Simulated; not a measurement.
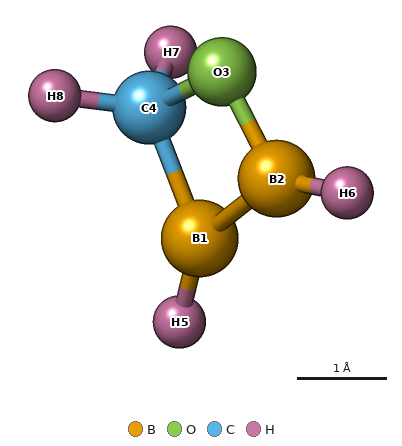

Figure 1. The structure as given in the input (ball-and-stick view, seen at a tilt; atoms are numbered from 1 in the order of the input). Bond lengths as drawn: B–B 1.73 Å, B–C 1.58 Å, B–H 1.19 to 1.20 Å, B–O 1.37 Å, C–H 1.10 Å and C–O 1.47 Å.

**CH4B2O: single-point calculation**

CH4B2O, SMILES B1BOC1, computed with RKS wB97M-V/def2-TZVPP.

The geometry is a minimum found at another level. The geometry comes from this level: PBE0-D4/def2-TZVP.

## Input file
```yaml
crystal:
  periodic: [false, false, false]
  atoms:
    - {symbol: B, position_ang: [-0.469553, 0.778342, -0.420027]}
    - {symbol: B, position_ang: [0.702477, 0.669490, 0.842055]}
    - {symbol: O, position_ang: [0.729763, -0.689410, 0.714066]}
    - {symbol: C, position_ang: [-0.258743, -0.787338, -0.373233]}
    - {symbol: H, position_ang: [-1.170432, 1.457953, -1.102775]}
    - {symbol: H, position_ang: [1.382109, 1.235720, 1.646791]}
    - {symbol: H, position_ang: [-1.108255, -1.402051, -0.055785]}
    - {symbol: H, position_ang: [0.192633, -1.262707, -1.251092]}
basis:
  gaussian: {orbitals: def2-TZVPP}
hamiltonian: {xc: {name: wB97M-V}}
```

Hardware: 2 threads of Intel Xeon, 11 GiB of memory available, shared host.

Launch command:
```bash
dft run in.yaml --threads 2 --pin off --events-out ev --progress --plain --max-ram 4352MiB
```

## What the program printed
```
Functional definition: wB97M-V
  name "wB97M-V"
  cite "Mardirossian & Head-Gordon, J. Chem. Phys. 144, 214110 (2016) doi:10.1063/1.4952647"
  cite "Becke, J. Chem. Phys. 107, 8554 (1997) doi:10.1063/1.475007"
  cite "Vydrov & Van Voorhis, J. Chem. Phys. 133, 244103 (2010) doi:10.1063/1.3521275"
  # Of w^i u^j: cxij and so on, Table III.
  parameter omega = 0.3/bohr
  parameter cx = 0.15
  parameter cx01 = 1.007
  parameter cx10 = 0.259
  parameter css00 = 0.443
  parameter css04 = -1.437
  parameter css10 = -4.535
  parameter css20 = -3.390
  parameter css43 = 4.278
  parameter cos00 = 1.000
  parameter cos10 = 1.358
  parameter cos20 = 2.924
  parameter cos21 = -8.812
  parameter cos60 = -1.390
  parameter cos61 = 9.142
  parameter b = 6.0
  parameter c = 0.01
  gx(w, u) = 1 - cx + cx01*u + cx10*w
  gss(w, u) = css00 + css04*u^4 + css10*w + css20*w^2 + css43*w^4*u^3
  gos(w, u) = cos00 + cos10*w + (cos20 + cos21*u)*w^2 + (cos60 + cos61*u)*w^6
  exchange = spin_sum(e_x_unif_sr(omega)*gx(b97_w, b97_u_x)) + cx*exact_x_sr(omega) + exact_x_lr(omega)
  correlation = spin_sum(e_c_pw_mod_same_spin*gss(b97_w, b97_u_same))
      + integral(e_c_pw_mod_opposite_spin*gos(b97_w_opposite, b97_u_opposite)) + vv10(b, c)
905 factors; their error is unknown
242 factors; integrals over basis functions are off by at most 9.0e-6 eV
mean field evaluation 1: about -4496.7334 eV, gradient 4.2e1 eV
mean field evaluation 2: about -4496.4536 eV, gradient 4.8e1 eV
mean field evaluation 4: about -4500.3271 eV, gradient 2.2e0 eV
mean field evaluation 8: about -4500.3431 eV, gradient 3.8e-2 eV
mean field evaluation 16: about -4500.3239 eV, gradient 5.0e-5 eV
mean field -4500.32387815 eV, -165.3838520928 hartree, gradient 5.0e-5 eV, S^2 0.000000; 0 other end points of the search recorded, 0 dependent functions left out
reference -4500.32392967 eV, -165.3838539862 hartree; 14, 14 occupied and 166, 166 virtual orbitals, 905 factors
Total energy: -4500.32392967 eV, -165.3838539862 hartree
```

## Key numbers

```csv
quantity,value
outcome,converged
total energy,−4500.3239 eV
SCF solution under orbital rotations,stable
wall time,5.5 s (CPU time 10 s)
peak memory,0.43 GiB
```
